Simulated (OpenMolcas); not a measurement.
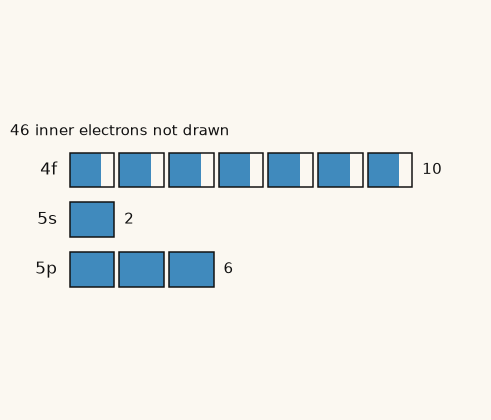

The outer shells of the leading configuration of the lowest level: a box for each of the 2l + 1 orbitals, shaded by the share of the shell that is filled, with the electron count at the right.

Dy²⁺: multiconfigurational calculation (part 1 of 2)

- system: Dy²⁺, among 6 point charges of −1.5 e at 2.78 Å, octahedron (Oh), whose field is part of the energies.
- method: state-averaged CASSCF, active space 10 electrons in the shell 4f, basis ANO-RCC-VTZP, DKH2 scalar Hamiltonian, spin-orbit coupling by RASSI with atomic mean-field integrals (OpenMolcas)

Log (extracts):
```
--- SEWARD ---
Basis set label: DY.ANO-RCC...8S7P5D3F2G1H.

      Electronic valence basis set:
      ------------------
      Associated Effective Charge  66.000000 au
      Associated Actual Charge     66.000000 au
      Nuclear Model: Point charge

      Shell  nPrim  nBasis  Cartesian Spherical Contaminant
         s      25       8        X
         p      22       7        X
         d      15       5                 X
         f      11       3                 X
         g       4       2                 X
         h       2       1                 X
                  Relativistic Douglas-Kroll-Hess integrals:
                    - DKH order of Hamiltonian: 2
                    - DKH order of Properties : 0
                  Atomic mean-field integrals
--- RASSCF ---
Wave function specifications:
      -----------------------------

      Number of closed shell electrons          54
      Number of electrons in active shells      10
      Max number of holes in RAS1 space          0
      Max nr of electrons in RAS3 space          0
      Number of inactive orbitals               27
      Number of active orbitals                  7
      Number of secondary orbitals              70
      Spin quantum number                      2.0
      State symmetry                             1
Orbital specifications:
      -----------------------

      Symmetry species                           1   2
                                                ag  au
      Frozen orbitals                            0   0
      Inactive orbitals                         15  12
      Active orbitals                            0   7
      RAS1 orbitals                              0   0
      RAS2 orbitals                              0   7
      RAS3 orbitals                              0   0
      Secondary orbitals                        36  34
      Deleted orbitals                           0   0
      Number of basis functions                 51  53
      Number of CSFs                            35
      Number of root(s) required                35
      Iter CI   SX   CI       RASSCF       Energy    max ROT     max BLB   max BLB  Level Ln srch  Step   QN
          iter iter root      energy       change     param      element    value   shift minimum  type update
 Nr of preliminary CI iterations:   1
      Total energies have been shifted. Add               -12000.00 au
        1   1   16    0  -149.10869598    0.00E+00   4.13E-02   14  30 2 -1.13E-01*  0.01   0.00    SX    NO
        2   1   14    0  -149.09670897    1.20E-02* -4.83E-02   16  32 2  1.60E-01*  0.00   0.00    SX    NO
        3   1   15    0  -149.07136601    2.53E-02* -6.58E-02   14  30 2 -2.15E-01*  0.11   0.00    SX    NO
        4   1   13    0  -149.02709171    4.43E-02* -8.04E-02   14  30 2  3.00E-01*  0.00   0.00    SX    NO
        5   1   15    0  -148.97808465    4.90E-02* -4.71E-02   14  30 2 -3.48E-01*  0.23   0.44    SX   YES
        6   1   13    0  -149.12499544   -1.47E-01*  5.42E-03   14  30 2  3.03E-02*  0.00   0.92    QN   YES
        7   1   13    0  -149.12608014   -1.08E-03*  1.25E-03   14  30 2 -7.69E-03*  0.00   0.81    QN   YES
        8   1   10    0  -149.12616013   -8.00E-05*  2.65E-04    9  28 2  6.53E-04*  0.00   0.97    QN   YES
        9   1    9    0  -149.12616097   -8.33E-07* -6.33E-05    9  28 2 -8.98E-05   0.00   0.91    QN   YES
       10   1    8    0  -149.12616099   -2.78E-08*  1.05E-05   12  22 2 -1.55E-05   0.00   0.99    QN   YES
       11   1    5    0  -149.12616099   -6.73E-10   1.24E-06    8  27 2  5.11E-06   0.00   0.91    QN   YES
      Convergence after 11 iterations
       12   1    5    0  -149.12616099   -3.09E-11   1.24E-06    9  18 1  3.60E-07   0.00   0.91    QN   YES
      Natural orbitals and occupation numbers for root  1
      sym 2:   1.160168   1.000000   1.839832   1.160169   1.839833   1.839831   1.160167
      Natural orbitals and occupation numbers for root  2
      sym 2:   1.518277   1.481466   1.493870   1.513170   1.000457   1.506078   1.486683
      Natural orbitals and occupation numbers for root  3
      sym 2:   1.000346   1.516400   1.493943   1.483454   1.488613   1.511309   1.505935
::    RASSCF root number  1 Total energy: -12149.20093276
::    RASSCF root number  2 Total energy: -12149.20092868
::    RASSCF root number  3 Total energy: -12149.20092868
::    RASSCF root number  4 Total energy: -12149.20092868
::    RASSCF root number  5 Total energy: -12149.20092668
::    RASSCF root number  6 Total energy: -12149.20092668
::    RASSCF root number  7 Total energy: -12149.20037580
::    RASSCF root number  8 Total energy: -12149.20037580
::    RASSCF root number  9 Total energy: -12149.20037580
::    RASSCF root number 10 Total energy: -12149.20030912
::    RASSCF root number 11 Total energy: -12149.20030912
::    RASSCF root number 12 Total energy: -12149.20030912
::    RASSCF root number 13 Total energy: -12149.20022226
::    RASSCF root number 14 Total energy: -12149.12646688
::    RASSCF root number 15 Total energy: -12149.12646688
::    RASSCF root number 16 Total energy: -12149.12646687
::    RASSCF root number 17 Total energy: -12149.12617689
::    RASSCF root number 18 Total energy: -12149.12605411
::    RASSCF root number 19 Total energy: -12149.12605411
::    RASSCF root number 20 Total energy: -12149.12605411
::    RASSCF root number 21 Total energy: -12149.12561185
::    RASSCF root number 22 Total energy: -12149.08447071
::    RASSCF root number 23 Total energy: -12149.08447071
::    RASSCF root number 24 Total energy: -12149.08447071
::    RASSCF root number 25 Total energy: -12149.08355026
::    RASSCF root number 26 Total energy: -12149.08355026
::    RASSCF root number 27 Total energy: -12149.08314588
::    RASSCF root number 28 Total energy: -12149.08314588
::    RASSCF root number 29 Total energy: -12149.08314588
::    RASSCF root number 30 Total energy: -12149.08257805
--- RASSCF ---
Wave function specifications:
      -----------------------------

      Number of closed shell electrons          54
      Number of electrons in active shells      10
      Max number of holes in RAS1 space          0
      Max nr of electrons in RAS3 space          0
      Number of inactive orbitals               27
      Number of active orbitals                  7
      Number of secondary orbitals              70
      Spin quantum number                      1.0
      State symmetry                             1
Orbital specifications:
      -----------------------

      Symmetry species                           1   2
                                                ag  au
      Frozen orbitals                            0   0
      Inactive orbitals                         15  12
      Active orbitals                            0   7
      RAS1 orbitals                              0   0
      RAS2 orbitals                              0   7
      RAS3 orbitals                              0   0
      Secondary orbitals                        36  34
      Deleted orbitals                           0   0
      Number of basis functions                 51  53
      Number of CSFs                           210
      Number of root(s) required               162
      Iter CI   SX   CI       RASSCF       Energy    max ROT     max BLB   max BLB  Level Ln srch  Step   QN
          iter iter root      energy       change     param      element    value   shift minimum  type update
 Nr of preliminary CI iterations:   1
        1   1    0    0-12149.02546205    0.00E+00   0.00E+00   13  29 2 -9.75E-03*  0.00   0.00    SX    NO
      Natural orbitals and occupation numbers for root  1
      sym 2:   1.442953   1.436548   1.406740   1.423449   1.406769   1.440647   1.442894
      Natural orbitals and occupation numbers for root  2
      sym 2:   1.422723   1.420173   1.440409   1.429404   1.436782   1.436647   1.413862
      Natural orbitals and occupation numbers for root  3
      sym 2:   1.413794   1.436650   1.440473   1.420128   1.436833   1.429431   1.422689
::    RASSCF root number  1 Total energy: -12149.11246330
::    RASSCF root number  2 Total energy: -12149.11246330
::    RASSCF root number  3 Total energy: -12149.11246330
::    RASSCF root number  4 Total energy: -12149.11245755
::    RASSCF root number  5 Total energy: -12149.11245755
::    RASSCF root number  6 Total energy: -12149.11245755
::    RASSCF root number  7 Total energy: -12149.11234574
::    RASSCF root number  8 Total energy: -12149.11232677
::    RASSCF root number  9 Total energy: -12149.11232677
::    RASSCF root number 10 Total energy: -12149.11232677
::    RASSCF root number 11 Total energy: -12149.11231471
::    RASSCF root number 12 Total energy: -12149.11231471
::    RASSCF root number 13 Total energy: -12149.11228710
::    RASSCF root number 14 Total energy: -12149.11228710
::    RASSCF root number 15 Total energy: -12149.11228710
::    RASSCF root number 16 Total energy: -12149.08800522
::    RASSCF root number 17 Total energy: -12149.08800522
::    RASSCF root number 18 Total energy: -12149.08800522
::    RASSCF root number 19 Total energy: -12149.08791213
::    RASSCF root number 20 Total energy: -12149.08791213
::    RASSCF root number 21 Total energy: -12149.08791213
::    RASSCF root number 22 Total energy: -12149.08754372
::    RASSCF root number 23 Total energy: -12149.08754372
::    RASSCF root number 24 Total energy: -12149.08745609
::    RASSCF root number 25 Total energy: -12149.08745609
::    RASSCF root number 26 Total energy: -12149.08745609
::    RASSCF root number 27 Total energy: -12149.07834593
::    RASSCF root number 28 Total energy: -12149.07834593
::    RASSCF root number 29 Total energy: -12149.07834593
::    RASSCF root number 30 Total energy: -12149.07833666
--- RASSCF ---
Wave function specifications:
      -----------------------------

      Number of closed shell electrons          54
      Number of electrons in active shells      10
      Max number of holes in RAS1 space          0
      Max nr of electrons in RAS3 space          0
      Number of inactive orbitals               27
      Number of active orbitals                  7
      Number of secondary orbitals              70
      Spin quantum number                      0.0
      State symmetry                             1
Orbital specifications:
      -----------------------

      Symmetry species                           1   2
                                                ag  au
      Frozen orbitals                            0   0
      Inactive orbitals                         15  12
      Active orbitals                            0   7
      RAS1 orbitals                              0   0
      RAS2 orbitals                              0   7
      RAS3 orbitals                              0   0
      Secondary orbitals                        36  34
      Deleted orbitals                           0   0
      Number of basis functions                 51  53
      Number of CSFs                           196
      Number of root(s) required               162
      Iter CI   SX   CI       RASSCF       Energy    max ROT     max BLB   max BLB  Level Ln srch  Step   QN
          iter iter root      energy       change     param      element    value   shift minimum  type update
 Nr of preliminary CI iterations:   1
        1   1    0    0-12148.95066521    0.00E+00   0.00E+00   13  29 2 -1.68E-02*  0.00   0.00    SX    NO
      Natural orbitals and occupation numbers for root  1
      sym 2:   1.244356   1.620996   1.314337   1.472912   1.369668   1.343562   1.634169
      Natural orbitals and occupation numbers for root  2
      sym 2:   1.635921   1.473899   1.337203   1.619850   1.313529   1.376078   1.243519
      Natural orbitals and occupation numbers for root  3
      sym 2:   1.327396   1.367305   1.610604   1.253659   1.611495   1.460398   1.369142
::    RASSCF root number  1 Total energy: -12149.05849816
::    RASSCF root number  2 Total energy: -12149.05849816
::    RASSCF root number  3 Total energy: -12149.05849816
::    RASSCF root number  4 Total energy: -12149.05849671
::    RASSCF root number  5 Total energy: -12149.05849671
::    RASSCF root number  6 Total energy: -12149.05845099
::    RASSCF root number  7 Total energy: -12149.05845099
::    RASSCF root number  8 Total energy: -12149.05845099
::    RASSCF root number  9 Total energy: -12149.05842299
::    RASSCF root number 10 Total energy: -12149.05842299
::    RASSCF root number 11 Total energy: -12149.05842299
::    RASSCF root number 12 Total energy: -12149.05826491
::    RASSCF root number 13 Total energy: -12149.05824184
::    RASSCF root number 14 Total energy: -12149.05824184
::    RASSCF root number 15 Total energy: -12149.05824184
::    RASSCF root number 16 Total energy: -12149.05823309
::    RASSCF root number 17 Total energy: -12149.05823309
::    RASSCF root number 18 Total energy: -12149.04255533
::    RASSCF root number 19 Total energy: -12149.04255533
::    RASSCF root number 20 Total energy: -12149.04255533
::    RASSCF root number 21 Total energy: -12149.04180460
::    RASSCF root number 22 Total energy: -12149.04180460
::    RASSCF root number 23 Total energy: -12149.03062091
::    RASSCF root number 24 Total energy: -12149.03021468
::    RASSCF root number 25 Total energy: -12149.03021468
::    RASSCF root number 26 Total energy: -12149.03021468
::    RASSCF root number 27 Total energy: -12149.02990188
::    RASSCF root number 28 Total energy: -12149.02990188
::    RASSCF root number 29 Total energy: -12149.02915126
::    RASSCF root number 30 Total energy: -12149.02915126
```

(Continued in part 2.) Outcome of the run: converged.

Cost: the OpenMolcas run behind this needed 82 s of wall time on one thread (processor not recorded). Command: `OMP_NUM_THREADS=1 MOLCAS_MEM=2252 MOLCAS_PROJECT=a pymolcas a.inp > a.log`.
